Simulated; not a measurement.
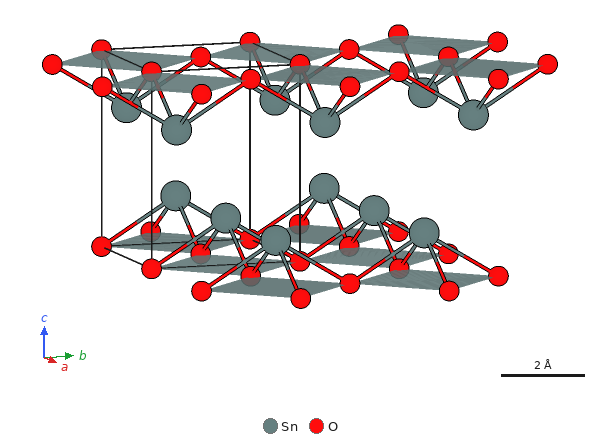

Fig. 1: The input geometry (polyhedral view of the cell of the calculation, repeated 2 × 2 × 1, seen slightly off an axis; polyhedra are completed across the faces of the cell). An atom can appear more than once, as a periodic image.

**Run report: SnO, geometry relaxation (part 1 of 2)**

SnO (4 atoms in the cell), computed with DFT PBE, scalar-relativistic, plane waves, PAW, no spin polarisation.

The structure derives from an entry of the Crystallography Open Database.

### Input file
```yaml
crystal:
  lattice:
    - [3.814631322, 0.0, 0.0]
    - [0.0, 3.814631322, 0.0]
    - [0.0, 0.0, 4.8520665632]
  atoms:
    - { symbol: Sn, position: [0.0, 0.5, 0.2385] }
    - { symbol: Sn, position: [0.5, 0.0, 0.7615] }
    - { symbol: O, position: [0.0, 0.0, 0.0] }
    - { symbol: O, position: [0.5, 0.5, 0.0] }
basis:
  ecutwfc: 420
  ecutrho_ratio: 4
kpoints:
  mp_grid: { grid: [6, 6, 4] }
hamiltonian:
  xc: pbe
scf:
  occupations: { method: gaussian, width: 0.05 }
output:
  forces: true
  stress: true
  eigenvalues: true
relax:
  f_tol: 0.03
  max_steps: 60
  cell: { stress_tol: 0.3 }
```

Hardware: 4 threads of Arm Neoverse V2, 24 GiB of memory available, shared host.

Command:
```bash
dft run input.yaml --threads 4 --pin off --max-ram 7168MiB --backend cpu --events-out ev --progress --plain --runs-dir out
```

### Output
```
Engine: dft, aarch64-unknown-linux-gnu
Pseudopotentials: kind: paw
Pseudopotential: Sn, paw, valence charge 14, recommended cutoff 420 eV (normal), Sn.paw
Pseudopotential: O, paw, valence charge 6, recommended cutoff 420 eV (normal), O.paw
Functional definition: PBE
  parameter kappa = 0.804
  parameter beta = 0.06672455060314922
  exchange = pbe_x(kappa = kappa, mu = beta*pi^2/3)
  correlation = pbe_c(beta = beta)
Crystal: 4 atoms, lattice volume = 70.604 Å³
Basis set: ecut = 420 eV, 1409 PW (Γ), exchange–correlation on 54×54×72 points (8 copies of the dense FFT grid, shifted against one another)
Bands: 24, of which v1, the nominal top of the filled ones, is band 20 counted from 1 (19 counted from 0)
Symmetry: 16 space group operations
Space group: P4/nmm (ITA 129), of the structure as read, at distance tolerance 4.1e-5 Å
k-points: 30 of 144
Non-local potential: Sn, projectors of the file, l = 0: 2, l = 1: 2, l = 2: 2, l = 3: 2
Non-local potential: O, projectors of the file, l = 0: 2, l = 1: 2, l = 2: 1
PAW form: soft (Blöchl's): semilocal exchange-correlation on the pseudo side does not see the compensation charge
PAW one-centre angular grid: Sn, 590 points (default); XC on 64 Gauss nodes
PAW one-centre angular grid: O, 110 points (default); XC on 64 Gauss nodes
Initial density: superposition of atomic densities (neutral atoms: chi_scale 0, normalization atom), corrected by the library's trained network
Initial wavefunctions: pseudopotential atomic-orbital guess
Functional: x = pbe(κ = 0.804, μ = 0.2195149727645171), c = pbe(β = 0.06672455060314922)
SCF iter   1: F=—  HF=-13183.370584 eV  |F-HF|=—  |Δ(HF+E_count)|=         —  Δρ=1.50e-3  dr2=9.27e-4  ethr=1.77e-3  ⟨swp⟩=5.9  Hψ=3373  notcnv=0
preconditioner: auto → Resta (q_TF=auto, 2.482 Å⁻¹)  ε∞=3.4  [insulator: Δε(μ)=0.061 eV  Ē_g=18.085 eV  σ=0.050 eV  W_gap=0.60  n_scr=18 (ndim 8)  ℏωp=27.9 eV  f_vac=0.019  D(μ)=0.30/eV (n_scr^D=0)  ε∞_Penn≈3.4]
SCF iter   2: F=—  HF=-13183.370127 eV  |F-HF|=—  |Δ(HF+E_count)|=   4.57e-4  Δρ=8.89e-4  dr2=3.44e-4  ethr=2.32e-6  ⟨swp⟩=2.0  Hψ=1583  notcnv=0
SCF iter   3: F=—  HF=-13183.370469 eV  |F-HF|=—  |Δ(HF+E_count)|=   3.42e-4  Δρ=2.99e-4  dr2=3.68e-5  ethr=8.59e-7  ⟨swp⟩=2.0  Hψ=1320  notcnv=0
SCF iter   4: F=—  HF=-13183.370471 eV  |F-HF|=—  |Δ(HF+E_count)|=   2.85e-6  Δρ=1.17e-4  dr2=6.63e-6  ethr=9.20e-8  ⟨swp⟩=2.0  Hψ=1318  notcnv=0
SCF iter   5: F=—  HF=-13183.370474 eV  |F-HF|=—  |Δ(HF+E_count)|=   2.49e-6  Δρ=6.78e-5  dr2=3.49e-6  ethr=1.66e-8  ⟨swp⟩=2.0  Hψ=1320  notcnv=0
SCF iter   6: F=—  HF=-13183.370474 eV  |F-HF|=—  |Δ(HF+E_count)|=   5.79e-8  Δρ=2.32e-5  dr2=3.05e-7  ethr=8.72e-9  ⟨swp⟩=2.9  Hψ=1314  notcnv=0
SCF iter   7: F=-13183.370474 eV  HF=-13183.370474 eV  |F-HF|=1.58e-9  |Δ(HF+E_count)|=   1.62e-9  Δρ=5.10e-6  dr2=1.63e-8  ethr=2.50e-10  ⟨swp⟩=5.5  Hψ=2716  notcnv=0
SCF 1 converged in 7 iterations: F = -13183.370474 eV  dr2 = 1.63e-8
  greatest PAW one-centre occupation: 0.993 electrons in one spin orbital (limit 2), on the Sn atom at site 1 (counted from 0), in its partial waves of l = 2
relax step   1: F+E_penalty+E_count = -13183.37047388 eV  Δ(F+E_penalty+E_count) = +0.000e0 eV  max|allowed force component| = 2.155e-1 eV/Å  Δτ_max = 0.0000 Å  P = +3.181 GPa  Ω = 70.604 Å³  (7 SCF iters, dr2 threshold 1.00e-7 eV, accepted)
Crystal: 4 atoms, lattice volume = 76.003 Å³
Basis set: ecut = 420 eV, 1489 PW (Γ), exchange–correlation on 54×54×72 points (8 copies of the dense FFT grid, shifted against one another)
Initial density: handed on by an earlier stage of this run
Initial wavefunctions: those handed on with the density
iter 1 solved again at ethr=9.85e-5 eV; its pass at ethr=3.10e-3 eV (dr2=3.94e-2 eV) is discarded
SCF iter   1: F=—  HF=-13183.386745 eV  |F-HF|=—  |Δ(HF+E_count)|=         —  Δρ=6.47e-3  dr2=3.95e-2  ethr=9.85e-5  ⟨swp⟩=1.6  Hψ=4243  notcnv=0
preconditioner: auto → Resta (q_TF=auto, 2.451 Å⁻¹)  ε∞=3.2  [insulator: Δε(μ)=0.729 eV  Ē_g=17.964 eV  σ=0.050 eV  W_gap=1.00  n_scr=18 (ndim 8)  ℏωp=26.9 eV  f_vac=0.034  D(μ)=0.00/eV (n_scr^D=0)  ε∞_Penn≈3.2]
SCF iter   2: F=—  HF=-13183.377231 eV  |F-HF|=—  |Δ(HF+E_count)|=   9.51e-3  Δρ=2.89e-3  dr2=6.43e-3  ethr=9.85e-5  ⟨swp⟩=2.3  Hψ=1281  notcnv=0
SCF iter   3: F=—  HF=-13183.376369 eV  |F-HF|=—  |Δ(HF+E_count)|=   8.62e-4  Δρ=1.21e-3  dr2=1.17e-3  ethr=1.61e-5  ⟨swp⟩=2.6  Hψ=1387  notcnv=0
SCF iter   4: F=—  HF=-13183.376335 eV  |F-HF|=—  |Δ(HF+E_count)|=   3.40e-5  Δρ=5.40e-4  dr2=2.17e-4  ethr=2.92e-6  ⟨swp⟩=2.0  Hψ=939  notcnv=0
SCF iter   5: F=—  HF=-13183.376314 eV  |F-HF|=—  |Δ(HF+E_count)|=   2.10e-5  Δρ=1.24e-4  dr2=1.25e-5  ethr=5.42e-7  ⟨swp⟩=2.0  Hψ=943  notcnv=0
SCF iter   6: F=-13183.376324 eV  HF=-13183.376323 eV  |F-HF|=6.35e-7  |Δ(HF+E_count)|=   9.10e-6  Δρ=2.46e-5  dr2=3.81e-7  ethr=1.00e-9  ⟨swp⟩=5.1  Hψ=3625  notcnv=0
SCF 2 converged in 6 iterations: F = -13183.376324 eV  dr2 = 3.81e-7
relax step   2: F+E_penalty+E_count = -13183.37632399 eV  Δ(F+E_penalty+E_count) = -5.850e-3 eV  max|allowed force component| = 3.194e-1 eV/Å  Δτ_max = 0.0635 Å  P = +0.184 GPa  Ω = 76.003 Å³  energy of the carried Pulay correction = -1.493e-2 eV  (6 SCF iters, dr2 threshold 4.00e-7 eV, accepted)
Crystal: 4 atoms, lattice volume = 74.660 Å³
iter 1 solved again at ethr=1.43e-5 eV; its pass at ethr=3.10e-3 eV (dr2=5.73e-3 eV) is discarded
SCF iter   1: F=—  HF=-13183.390616 eV  |F-HF|=—  |Δ(HF+E_count)|=         —  Δρ=3.24e-3  dr2=5.56e-3  ethr=1.43e-5  ⟨swp⟩=2.0  Hψ=4172  notcnv=0
preconditioner: auto → Resta (q_TF=auto, 2.459 Å⁻¹)  ε∞=3.3  [insulator: Δε(μ)=0.363 eV  Ē_g=17.869 eV  σ=0.050 eV  W_gap=1.00  n_scr=18 (ndim 8)  ℏωp=27.2 eV  f_vac=0.026  D(μ)=0.00/eV (n_scr^D=0)  ε∞_Penn≈3.3]
SCF iter   2: F=—  HF=-13183.389266 eV  |F-HF|=—  |Δ(HF+E_count)|=   1.35e-3  Δρ=1.43e-3  dr2=8.87e-4  ethr=1.39e-5  ⟨swp⟩=2.6  Hψ=1266  notcnv=0
SCF iter   3: F=—  HF=-13183.389136 eV  |F-HF|=—  |Δ(HF+E_count)|=   1.30e-4  Δρ=7.52e-4  dr2=3.06e-4  ethr=2.22e-6  ⟨swp⟩=2.9  Hψ=1312  notcnv=0
SCF iter   4: F=—  HF=-13183.389059 eV  |F-HF|=—  |Δ(HF+E_count)|=   7.77e-5  Δρ=1.75e-4  dr2=2.45e-5  ethr=7.65e-7  ⟨swp⟩=2.0  Hψ=934  notcnv=0
SCF iter   5: F=—  HF=-13183.389061 eV  |F-HF|=—  |Δ(HF+E_count)|=   1.96e-6  Δρ=3.92e-5  dr2=1.41e-6  ethr=6.13e-8  ⟨swp⟩=2.4  Hψ=972  notcnv=0
SCF iter   6: F=-13183.389061 eV  HF=-13183.389061 eV  |F-HF|=6.97e-8  |Δ(HF+E_count)|=   6.40e-7  Δρ=8.38e-6  dr2=6.40e-8  ethr=1.00e-9  ⟨swp⟩=6.4  Hψ=3328  notcnv=0
SCF 3 converged in 6 iterations: F = -13183.389061 eV  dr2 = 6.40e-8
relax step   3: F+E_penalty+E_count = -13183.38906130 eV  Δ(F+E_penalty+E_count) = -1.274e-2 eV  max|allowed force component| = 4.333e-2 eV/Å  Δτ_max = 0.0339 Å  P = -0.208 GPa  Ω = 74.660 Å³  energy of the carried Pulay correction = -1.132e-2 eV  (6 SCF iters, dr2 threshold 4.00e-7 eV, accepted)
Crystal: 4 atoms, lattice volume = 74.656 Å³
iter 1 solved again at ethr=1.30e-7 eV; its pass at ethr=3.10e-3 eV (dr2=5.21e-5 eV) is discarded
SCF iter   1: F=—  HF=-13183.389326 eV  |F-HF|=—  |Δ(HF+E_count)|=         —  Δρ=3.00e-4  dr2=4.68e-5  ethr=1.30e-7  ⟨swp⟩=3.0  Hψ=4123  notcnv=0
preconditioner: auto → Resta (q_TF=auto, 2.459 Å⁻¹)  ε∞=3.3  [insulator: Δε(μ)=0.401 eV  Ē_g=17.906 eV  σ=0.050 eV  W_gap=1.00  n_scr=18 (ndim 8)  ℏωp=27.2 eV  f_vac=0.026  D(μ)=0.00/eV (n_scr^D=0)  ε∞_Penn≈3.3]
SCF iter   2: F=—  HF=-13183.389285 eV  |F-HF|=—  |Δ(HF+E_count)|=   4.16e-5  Δρ=1.27e-4  dr2=1.34e-5  ethr=1.17e-7  ⟨swp⟩=2.2  Hψ=1026  notcnv=0
SCF iter   3: F=—  HF=-13183.389282 eV  |F-HF|=—  |Δ(HF+E_count)|=   2.15e-6  Δρ=8.04e-5  dr2=4.09e-6  ethr=3.36e-8  ⟨swp⟩=2.0  Hψ=846  notcnv=0
SCF iter   4: F=-13183.389282 eV  HF=-13183.389282 eV  |F-HF|=3.16e-8  |Δ(HF+E_count)|=   5.66e-7  Δρ=1.17e-5  dr2=9.19e-8  ethr=2.93e-10  ⟨swp⟩=4.6  Hψ=3451  notcnv=0
SCF 4 converged in 4 iterations: F = -13183.389282 eV  dr2 = 9.19e-8
relax step   4: F+E_penalty+E_count = -13183.38928186 eV  Δ(F+E_penalty+E_count) = -2.206e-4 eV  max|allowed force component| = 8.200e-4 eV/Å  Δτ_max = 0.0029 Å  P = -0.008 GPa  Ω = 74.656 Å³  energy of the carried Pulay correction = -1.131e-2 eV  (4 SCF iters, dr2 threshold 1.17e-7 eV, accepted)
Initial wavefunctions: pseudopotential atomic-orbital guess (no wavefunctions were taken with the density)
iter 1 solved again at ethr=1.52e-7 eV; its pass at ethr=3.10e-3 eV (dr2=6.08e-5 eV) is discarded
SCF iter   1: F=—  HF=-13183.403688 eV  |F-HF|=—  |Δ(HF+E_count)|=         —  Δρ=4.51e-4  dr2=2.29e-5  ethr=1.52e-7  ⟨swp⟩=3.2  Hψ=5251  notcnv=0
preconditioner: auto → Resta (q_TF=auto, 2.459 Å⁻¹)  ε∞=3.3  [insulator: Δε(μ)=0.401 eV  Ē_g=17.904 eV  σ=0.050 eV  W_gap=1.00  n_scr=18 (ndim 8)  ℏωp=27.2 eV  f_vac=0.026  D(μ)=0.00/eV (n_scr^D=0)  ε∞_Penn≈3.3]
SCF iter   2: F=—  HF=-13183.403813 eV  |F-HF|=—  |Δ(HF+E_count)|=   1.24e-4  Δρ=2.18e-4  dr2=8.65e-6  ethr=5.72e-8  ⟨swp⟩=2.0  Hψ=1020  notcnv=0
SCF iter   3: F=—  HF=-13183.403857 eV  |F-HF|=—  |Δ(HF+E_count)|=   4.46e-5  Δρ=1.05e-4  dr2=1.07e-6  ethr=2.16e-8  ⟨swp⟩=2.0  Hψ=914  notcnv=0
SCF iter   4: F=—  HF=-13183.403870 eV  |F-HF|=—  |Δ(HF+E_count)|=   1.24e-5  Δρ=5.07e-6  dr2=1.04e-8  ethr=2.67e-9  ⟨swp⟩=2.0  Hψ=1020  notcnv=0
SCF iter   5: F=-13183.403870 eV  HF=-13183.403870 eV  |F-HF|=4.53e-10  |Δ(HF+E_count)|=   1.13e-8  Δρ=9.62e-7  dr2=6.73e-10  ethr=3.60e-12  ⟨swp⟩=5.7  Hψ=2966  notcnv=0
SCF 5 converged in 5 iterations: F = -13183.403870 eV  dr2 = 6.73e-10
relax step   5: F+E_penalty+E_count = -13183.40386974 eV  Δ(F+E_penalty+E_count) = -1.459e-2 eV  max|allowed force component| = 3.927e-3 eV/Å  Δτ_max = 0.0000 Å  P = +0.252 GPa  Ω = 74.656 Å³  stress off target by 3.54e-1 GPa  SCF on the basis re-selected at this cell (its energy is not comparable with the rows above)  (5 SCF iters)
basis re-selected at this cell: Δ(F+E_penalty+E_count) = -1.459e-2 eV, ΔP = +0.260 GPa vs the last step (what re-selecting the basis moved, of the pressure what is left beyond the Pulay correction that the steps carried, after the strain that the cell walked since its last selection, with what the two solves' SCF thresholds leave and, on support functions, any second-order correction that the steps lacked; it is no measure of the basis error at this ecutwfc). This SCF's stress stands 3.54e-1 GPa from its target on what of the cell is left free (relax.cell.stress_tol is 3.00e-1 GPa) and its largest allowed force component is 3.93e-3 eV/Å (relax.f_tol is 3.00e-2 eV/Å): not within both, so this SCF does not close the relaxation
Crystal: 4 atoms, lattice volume = 75.440 Å³
Basis set: ecut = 420 eV, 1497 PW (Γ), exchange–correlation on 54×54×72 points (8 copies of the dense FFT grid, shifted against one another)
iter 1 solved again at ethr=1.54e-6 eV; its pass at ethr=3.10e-3 eV (dr2=6.15e-4 eV) is discarded
SCF iter   1: F=—  HF=-13183.402979 eV  |F-HF|=—  |Δ(HF+E_count)|=         —  Δρ=8.27e-4  dr2=6.48e-4  ethr=1.54e-6  ⟨swp⟩=2.1  Hψ=4564  notcnv=0
preconditioner: auto → Resta (q_TF=auto, 2.455 Å⁻¹)  ε∞=3.3  [insulator: Δε(μ)=0.473 eV  Ē_g=17.895 eV  σ=0.050 eV  W_gap=1.00  n_scr=18 (ndim 8)  ℏωp=27.0 eV  f_vac=0.030  D(μ)=0.00/eV (n_scr^D=0)  ε∞_Penn≈3.3]
SCF iter   2: F=—  HF=-13183.402879 eV  |F-HF|=—  |Δ(HF+E_count)|=   1.01e-4  Δρ=4.17e-4  dr2=1.22e-4  ethr=1.54e-6  ⟨swp⟩=2.9  Hψ=1277  notcnv=0
SCF iter   3: F=—  HF=-13183.402843 eV  |F-HF|=—  |Δ(HF+E_count)|=   3.51e-5  Δρ=2.52e-4  dr2=4.69e-5  ethr=3.05e-7  ⟨swp⟩=2.2  Hψ=1031  notcnv=0
SCF iter   4: F=—  HF=-13183.402840 eV  |F-HF|=—  |Δ(HF+E_count)|=   3.70e-6  Δρ=5.90e-5  dr2=2.76e-6  ethr=1.17e-7  ⟨swp⟩=2.0  Hψ=918  notcnv=0
SCF iter   5: F=-13183.402841 eV  HF=-13183.402841 eV  |F-HF|=1.35e-7  |Δ(HF+E_count)|=   1.16e-6  Δρ=1.48e-5  dr2=1.39e-7  ethr=7.83e-10  ⟨swp⟩=3.6  Hψ=3060  notcnv=0
SCF 6 converged in 5 iterations: F = -13183.402841 eV  dr2 = 1.39e-7
relax step   6: F+E_penalty+E_count = -13183.40284105 eV  Δ(F+E_penalty+E_count) = +1.029e-3 eV  max|allowed force component| = 9.693e-3 eV/Å  Δτ_max = 0.0095 Å  P = +0.035 GPa  Ω = 75.440 Å³  energy of the carried Pulay correction = -2.082e-3 eV  (5 SCF iters, dr2 threshold 3.13e-7 eV, accepted)
iter 1 solved again at ethr=1.16e-7 eV; its pass at ethr=3.10e-3 eV (dr2=4.63e-5 eV) is discarded
```

Run time: the PBE cell relaxation behind this (4 atoms in its input) took 7.5 s on 4 threads of Arm Neoverse V2. The machine was shared, and the program was a development build.
